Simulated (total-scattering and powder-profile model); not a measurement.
# How small crystallites broaden the lines of BaRuO₃

BaRuO₃ in the cubic space group Pm3̄m, with a = 4.064 Å (computed by DFT). The lines were simulated for X-rays of 0.6887 Å with everything equal but the crystallites: large ones, ones of 30 nm and 20 nm, and ones with a microstrain of 0.4 %. The left panel shows the shape that the simulation gives one line, without its neighbours; the right one shows the widths of all lines.

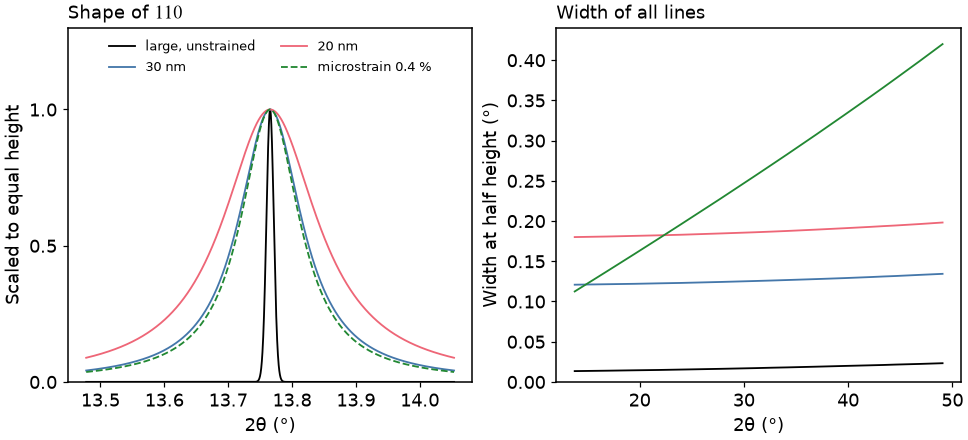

(110) at 13.8° is 0.013° wide for large, unstrained crystallites, which is the instrument's share, and 0.180° for crystallites of 20 nm. Scherrer's formula D = 0.9λ/(β cos θ), with the difference of 0.167° as β, gives 21 nm, close to the 20 nm put in. Microstrain, a spread of the lattice constants, broadens lines by 4ε tan θ and so acts most at high angles (0.112° to 0.420° wide over this range at 0.4 %), while the size broadens them by 1/cos θ, nearly evenly at low angles. That difference tells the two apart.
